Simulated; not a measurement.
# HfC (Fm-3m): free strain along [111] against strain, fitted and tested on a withheld row

The database entry behind the starting cell differs from later determinations by our own check (about 0.2 % long), so it need not match the best structure at ambient conditions.

System: HfC (Fm-3m), 1 C and 1 Hf in the cell. From the study “HfC (Fm-3m) under biaxial strain in the (111) plane”.

Method: DFT LDA, scalar-relativistic, plane waves, PAW; PAW set soft_1. Settings shared by all rows: cutoff 420 eV. Spin-orbit coupling is left out, which can matter for the heavy elements here. The PAW files were made for PBE; the program adapts parts of them to the functional of the run, but their partial waves stay those of PBE, an approximation that was not tested in this session. Only the zone centre was solved, so an instability at another wavevector cannot show here.

Stress is positive in compression; energies are extrapolated to zero smearing, and E0 is that at rest; the edges not held and the atoms are relaxed in each cell; all runs use 16×16×16 k points and Methfessel-Paxton smearing of 0.2 eV.

The table, with one value held back:

```tsv
strain (%)	free strain along [111] (%)
-4	2.333
-3	1.744
-2	?
-1	0.584
0	0.000
1	-0.583
2	-1.163
3	-1.728
4	-2.281
```

Choose a law, fit it, and give the withheld free strain along [111] (strain = -2 %).

**Law.** A free edge answers a strain in proportion at first, so a cubic holds the ratio and its change. In symbols, y = c0 + c1 x + c2 x² + c3 x³, both in %, with free strain along [111] in %.

**Fit.** Least squares on 8 rows gives c0 = -0.0028648, c1 = -0.58328, c2 = 0.0016448 and c3 = 4.2066e-4.

```tsv
strain (%)	computed	fit	computed − fit
-4	2.333	2.3296	0.0034
-3	1.744	1.7504	-0.0064
-1	0.584	0.5816	0.0024
0	0.000	-0.0029	0.0029
1	-0.583	-0.5841	0.0011
2	-1.163	-1.1595	-0.0035
3	-1.728	-1.7265	-0.0015
4	-2.281	-2.2827	0.0017
```

At zero strain the ratio is −c1 = 0.583, the biaxial relaxation ratio of this plane.

**Prediction.** At strain = -2 % the law predicts 1.1669 %. The computed value is 1.164 %, 0.0029 below the prediction (0.2 % of it). The row lies between fitted rows, so this is an interpolation. The miss is about equal to the rms residual of the fit, 0.0033.

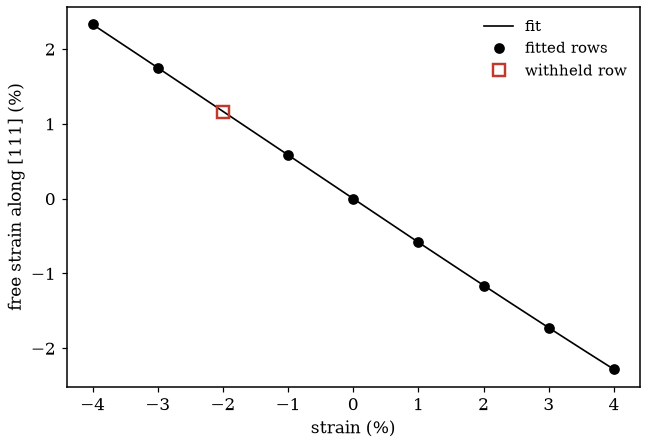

The rows, the fitted law and the withheld row.

Wall times in the study that this comes from, which may hold more runs than are used here (LDA, HfC, 2 atoms, cutoff 420 eV), all on 4 threads of Arm Neoverse V1, shared host:

| run | k-mesh | runs | wall time |
| --- | --- | --- | --- |
| cell relaxation | 8×8×8 | 1 | 2.1 s |
| cell relaxation | 16×16×16 | 10 | 3.2 to 25 s each |
| DFPT phonons | 16×16×16 | 9 | 16 to 46 s each |

[Logs are printed without paths, hosts, clocks, repeated set-up lines and the standing remarks that a program may print on its own settings, such as how far it seeks lower states.]

[Hosts, paths, dates, database ids (printed as entryN), source tags and the programs' standing remarks are cut or masked in the printed files.]
